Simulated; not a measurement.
Geometry relaxation of Si2NH9 (part 1 of 2)

Si2NH9, computed with RKS PBE0-D4/def2-TZVP.

Figures and captions count atoms from 1; the log counts them from 0 in places.

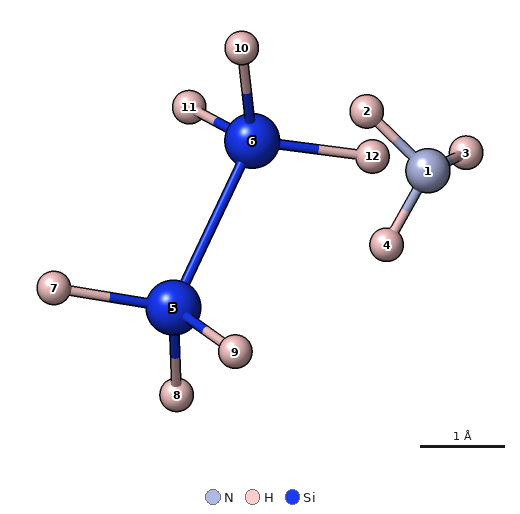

Figure 1. The structure as given in the input (ball-and-stick view, seen at a tilt; atoms are numbered from 1 in the order of the input). Bond lengths as drawn: H–N 1.03 Å, H–Si 1.50 to 1.51 Å and Si–Si 2.35 Å.

### The input
```yaml
crystal:
  periodic: [false, false, false]
  atoms:
    - {symbol: N, position_ang: [-0.032415, 0.117777, -2.501021]}
    - {symbol: H, position_ang: [0.940743, 0.002469, -2.188336]}
    - {symbol: H, position_ang: [-0.302025, 1.067360, -2.212024]}
    - {symbol: H, position_ang: [-0.588069, -0.519458, -1.915186]}
    - {symbol: Si, position_ang: [-0.518838, -1.124178, 1.281881]}
    - {symbol: Si, position_ang: [0.512247, 0.953888, 0.887823]}
    - {symbol: H, position_ang: [0.456723, -2.060892, 1.946275]}
    - {symbol: H, position_ang: [-1.707029, -0.938346, 2.189592]}
    - {symbol: H, position_ang: [-0.994055, -1.761617, 0.001295]}
    - {symbol: H, position_ang: [1.776373, 0.806993, 0.086820]}
    - {symbol: H, position_ang: [0.878424, 1.546792, 2.224692]}
    - {symbol: H, position_ang: [-0.422180, 1.909411, 0.198190]}
basis:
  gaussian: {orbitals: def2-TZVP}
hamiltonian: {xc: pbe0, dispersion: d4}
relax: {f_tol: 0.005, max_steps: 200}
```

Hardware: 4 threads of Arm Neoverse V2, 23 GiB of memory available, shared host.

Run as:
```bash
dft run in.yaml --threads 4 --pin off --events-out ev --progress --plain --max-ram 9574MiB
```

### What the program printed
```
Functional definition: PBE0
  name "PBE0"
  cite "Adamo & Barone, J. Chem. Phys. 110, 6158 (1999) doi:10.1063/1.478522"
  cite "Perdew, Burke & Ernzerhof, Phys. Rev. Lett. 77, 3865 (1996) doi:10.1103/PhysRevLett.77.3865"
  parent pbe
  parameter a = 0.25
  parameter kappa = 0.804
  parameter beta = 0.06672455060314922
  exchange = (1 - a)*pbe_x(kappa = kappa, mu = beta*pi^2/3) + a*exact_x
  correlation = pbe_c(beta = beta)
1087 factors; their error is unknown
mean field evaluation 1: about -17378.5535 eV, gradient 5.3e1 eV
mean field evaluation 2: about -17372.5713 eV, gradient 7.1e1 eV
mean field evaluation 4: about -17383.9335 eV, gradient 1.5e0 eV
mean field evaluation 8: about -17383.9420 eV, gradient 4.9e-2 eV
mean field evaluation 16: about -17384.0063 eV, gradient 1.3e-5 eV
mean field -17384.00630164 eV, -638.8504482826 hartree, gradient 1.3e-5 eV, S^2 0.000000; 0 other end points of the search recorded, 0 dependent functions left out
the calculation of the forces begins
reference -17384.00633700 eV, -638.8504495822 hartree; 22, 22 occupied and 137, 137 virtual orbitals, 1087 factors
relax step   1: F+E_penalty+E_count = -17384.17761588 eV  Δ(F+E_penalty+E_count) = +0.000e0 eV  max|allowed force component| = 7.952e-1 eV/Å  Δτ_max = 0.0000 Å  (26 SCF iters, accepted)
these checks for a lower state are left out or cut short: starts, cluster_reference, orbital_swaps, neighbouring_geometries, increment
1087 factors; their error is unknown
mean field -17384.05579659 eV, -638.8522671884 hartree, gradient 8.4e-6 eV, S^2 0.000000; 0 other end points of the search recorded, 0 dependent functions left out
[... from here on the field's lines of each further geometry are left out, up to the last ...]
relax step   2: F+E_penalty+E_count = -17384.21841608 eV  Δ(F+E_penalty+E_count) = -4.080e-2 eV  max|allowed force component| = 3.904e-1 eV/Å  Δτ_max = 0.1929 Å  (28 SCF iters, accepted)
relax step   3: F+E_penalty+E_count = -17384.22352651 eV  Δ(F+E_penalty+E_count) = -5.110e-3 eV  max|allowed force component| = 1.510e-1 eV/Å  Δτ_max = 0.0369 Å  (29 SCF iters, accepted)
relax step   4: F+E_penalty+E_count = -17384.22499952 eV  Δ(F+E_penalty+E_count) = -1.473e-3 eV  max|allowed force component| = 4.565e-2 eV/Å  Δτ_max = 0.0688 Å  (28 SCF iters, accepted)
relax step   5: F+E_penalty+E_count = -17384.22537193 eV  Δ(F+E_penalty+E_count) = -3.724e-4 eV  max|allowed force component| = 3.645e-3 eV/Å  Δτ_max = 0.0231 Å  (28 SCF iters, accepted)
relax step   6: F+E_penalty+E_count = -17384.22549847 eV  Δ(F+E_penalty+E_count) = -1.265e-4 eV  max|allowed force component| = 2.680e-2 eV/Å  Δτ_max = 0.0274 Å  (28 SCF iters, accepted)
relax step   7: F+E_penalty+E_count = -17384.22553736 eV  Δ(F+E_penalty+E_count) = -3.889e-5 eV  max|allowed force component| = 2.102e-2 eV/Å  Δτ_max = 0.0136 Å  (29 SCF iters, accepted)
relax step   8: F+E_penalty+E_count = -17384.22556905 eV  Δ(F+E_penalty+E_count) = -3.168e-5 eV  max|allowed force component| = 2.184e-2 eV/Å  Δτ_max = 0.0241 Å  (28 SCF iters, accepted)
relax step   9: F+E_penalty+E_count = -17384.22558013 eV  Δ(F+E_penalty+E_count) = -1.108e-5 eV  max|allowed force component| = 3.866e-2 eV/Å  Δτ_max = 0.0221 Å  (28 SCF iters, accepted)
relax step  10: F+E_penalty+E_count = -17384.22566270 eV  Δ(F+E_penalty+E_count) = -8.258e-5 eV  max|allowed force component| = 2.119e-2 eV/Å  Δτ_max = 0.0061 Å  (22 SCF iters, accepted)
relax step  11: F+E_penalty+E_count = -17384.22570756 eV  Δ(F+E_penalty+E_count) = -4.485e-5 eV  max|allowed force component| = 1.468e-3 eV/Å  Δτ_max = 0.0095 Å  (29 SCF iters, accepted)
relax step  12: F+E_penalty+E_count = -17384.22575558 eV  Δ(F+E_penalty+E_count) = -4.802e-5 eV  max|allowed force component| = 5.415e-3 eV/Å  Δτ_max = 0.0226 Å  (28 SCF iters, accepted)
relax step  13: F+E_penalty+E_count = -17384.22529574 eV  Δ(F+E_penalty+E_count) = +4.598e-4 eV  max|allowed force component| = 1.160e-1 eV/Å  Δτ_max = 0.0758 Å  (27 SCF iters, rejected (line search))
relax step  14: F+E_penalty+E_count = -17384.22557537 eV  Δ(F+E_penalty+E_count) = +1.802e-4 eV  max|allowed force component| = 2.703e-2 eV/Å  Δτ_max = 0.0034 Å  (21 SCF iters, rejected (line search))
relax step  15: F+E_penalty+E_count = -17384.22576126 eV  Δ(F+E_penalty+E_count) = -5.684e-6 eV  max|allowed force component| = 3.657e-3 eV/Å  Δτ_max = 0.0016 Å  (20 SCF iters, accepted)
the calculation of the forces begins
reference -17384.06261024 eV, -638.8525175854 hartree; 22, 22 occupied and 137, 137 virtual orbitals, 1087 factors
relax step  16: F+E_penalty+E_count = -17384.22578706 eV  Δ(F+E_penalty+E_count) = -2.580e-5 eV  max|allowed force component| = 2.576e-3 eV/Å  Δτ_max = 0.0136 Å  (29 SCF iters, accepted)
1087 factors; their error is unknown
mean field evaluation 128: about -17383.9980 eV, gradient 4.7e-2 eV
```

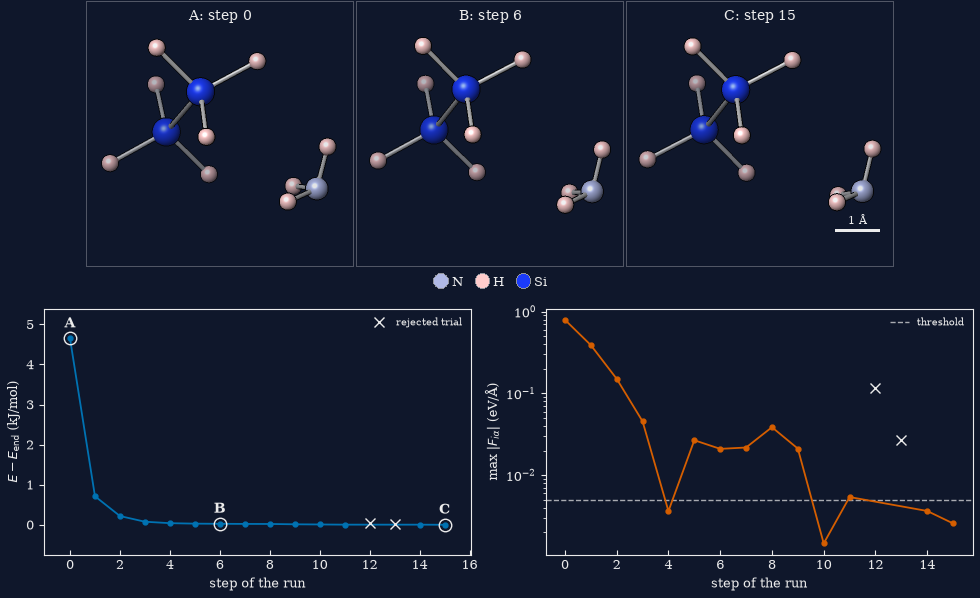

Figure 2. Frames of the relaxation (ball-and-stick view, seen at a tilt) above the curves, on which the letters mark them (the first geometry is step 0 here and step 1 in the log).

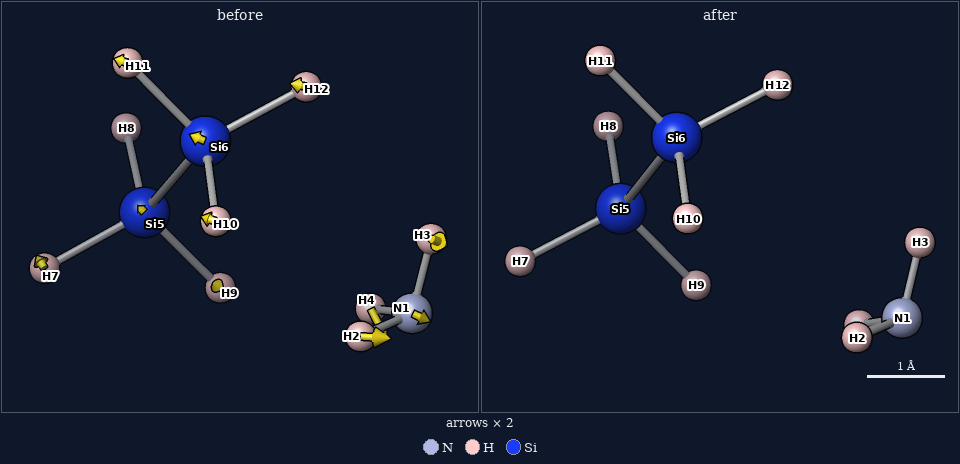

Figure 3. Before (left) and after (right) the relaxation, at one scale (ball-and-stick view, seen at a tilt). The yellow arrows give the displacements, magnified 2 times. The atom that moves furthest after the best rigid fit is H4 (0.24 Å). Largest moves by element: H 0.24 Å, N 0.14 Å, Si 0.12 Å. Among the contacts that change: Si5–H7 1.507 → 1.487 Å, Si6–H10 1.504 → 1.487 Å, N1–H2 1.029 → 1.012 Å, Si5–Si6 2.353 → 2.339 Å. The energy falls by 4.65 kJ/mol in 15 geometry steps. Largest force component: 0.8 eV/Å at the start, 0.0026 eV/Å at the end. The line search rejected the trial steps at points 12, 13 (counted from 0) and went back. (Atoms are counted from 1 in the order of the input.)

```
mean field -17384.06257455 eV, -638.8525162737 hartree, gradient 3.1e-5 eV, S^2 0.000000; 1 other end points of the search recorded, 0 dependent functions left out
the calculation of the forces begins
reference -17384.06261024 eV, -638.8525175854 hartree; 22, 22 occupied and 137, 137 virtual orbitals, 1087 factors
Total energy: -17384.22582275 eV, -638.8585155348 hartree
Atom 0 at    -0.057044     0.124503    -2.639912 Å, force     0.000420     0.001353     0.002576 eV/Å
Atom 1 at     0.921110     0.110848    -2.379352 Å, force    -0.000655     0.000382    -0.000885 eV/Å
Atom 2 at    -0.442196     1.003093    -2.316479 Å, force    -0.000197     0.000106    -0.001117 eV/Å
Atom 3 at    -0.517686    -0.615796    -2.125582 Å, force     0.000322    -0.001622    -0.000509 eV/Å
Atom 4 at    -0.519115    -1.105635     1.349755 Å, force     0.001185    -0.001331    -0.000607 eV/Å
Atom 5 at     0.542802     0.949935     1.005655 Å, force    -0.001161     0.001325     0.000402 eV/Å
Atom 6 at     0.398908    -2.044060     2.048677 Å, force     0.000338    -0.000197     0.000636 eV/Å
Atom 7 at    -1.737374    -0.918590     2.182043 Å, force    -0.000391     0.001319     0.000265 eV/Å
Atom 8 at    -0.923176    -1.719408     0.055834 Å, force    -0.000291    -0.000078    -0.000764 eV/Å
Atom 9 at     1.778768     0.776274     0.196645 Å, force    -0.000836    -0.000563     0.000768 eV/Å
Atom 10 at     0.917693     1.540499     2.319043 Å, force     0.000092    -0.000288    -0.001238 eV/Å
Atom 11 at    -0.362790     1.898538     0.303674 Å, force     0.001174    -0.000405     0.000472 eV/Å
Dipole moment:     0.038168     0.032570     0.335234 e Å
```

### Trajectory as extended XYZ (Å, eV, eV/Å), 16 frames, from step=1 to step=16
```
12
Properties=species:S:1:pos:R:3:forces:R:3 step=1 energy=-17384.17762
N    -0.0324    0.1178   -2.5010    0.1048   0.1315   0.7952
H     0.9407    0.0025   -2.1883   -0.5488   0.0510  -0.2501
H    -0.3020    1.0674   -2.2120    0.1358  -0.5384  -0.2323
H    -0.5881   -0.5195   -1.9152    0.2964   0.3402  -0.4005
Si   -0.5188   -1.1242    1.2819   -0.0811  -0.1751   0.0293
Si    0.5122    0.9539    0.8878    0.0902   0.1715   0.1503
H     0.4567   -2.0609    1.9463   -0.2208   0.2117  -0.1517
H    -1.7070   -0.9383    2.1896    0.2672  -0.0390  -0.2071
H    -0.9941   -1.7616    0.0013    0.1002   0.1295   0.2894
H     1.7764    0.8070    0.0868   -0.2680   0.0288   0.1433
H     0.8784    1.5468    2.2247   -0.0721  -0.1142  -0.2846
H    -0.4222    1.9094    0.1982    0.1962  -0.1974   0.1189
12
Properties=species:S:1:pos:R:3:forces:R:3 step=2 energy=-17384.21842
N    -0.0387    0.1185   -2.6610    0.0345   0.0416   0.3904
H     0.9242   -0.0021   -2.3531   -0.1463   0.0071  -0.1148
H    -0.3128    1.0511   -2.3576    0.0277  -0.1526  -0.1108
H    -0.5934   -0.5324   -2.1076    0.0828   0.1012  -0.1606
Si   -0.5131   -1.1171    1.3437   -0.0341  -0.0677   0.0631
Si    0.5175    0.9568    1.0031    0.0305   0.0596  -0.0339
H     0.4509   -2.0487    1.9972   -0.0574   0.0390  -0.0202
H    -1.6930   -0.9343    2.2374    0.0551  -0.0276  -0.0342
H    -0.9843   -1.7501    0.0764    0.0524   0.0879   0.0439
H     1.7615    0.8072    0.1954   -0.0541   0.0092   0.0231
H     0.8852    1.5532    2.3214   -0.0324  -0.0590  -0.0675
H    -0.4040    1.8980    0.3047    0.0413  -0.0387   0.0215
12
Properties=species:S:1:pos:R:3:forces:R:3 step=3 energy=-17384.22353
N    -0.0381    0.1222   -2.6622    0.0136   0.0112   0.1510
H     0.9248    0.0043   -2.3682    0.0089  -0.0089  -0.0497
H    -0.3171    1.0487   -2.3603   -0.0139   0.0048  -0.0465
H    -0.5866   -0.5355   -2.1195   -0.0103  -0.0099  -0.0503
Si   -0.5126   -1.1143    1.3607   -0.0037  -0.0003  -0.0250
Si    0.5163    0.9530    0.9996    0.0006  -0.0007   0.0245
H     0.4414   -2.0500    2.0111    0.0148  -0.0128   0.0043
H    -1.6925   -0.9442    2.2484   -0.0173   0.0055   0.0050
H    -0.9682   -1.7171    0.0796   -0.0052  -0.0128  -0.0121
H     1.7545    0.8050    0.1909    0.0139  -0.0132  -0.0059
H     0.8782    1.5360    2.3187    0.0174   0.0309   0.0076
H    -0.4002    1.8921    0.3012   -0.0190   0.0063  -0.0028
```

Cost: the PBE0-D4/def2-TZVP relaxation behind this (12 atoms in its input) took 25 s (wall time) on 4 threads of Arm Neoverse V2. The machine was shared, so the time is rough. The program was a development build.
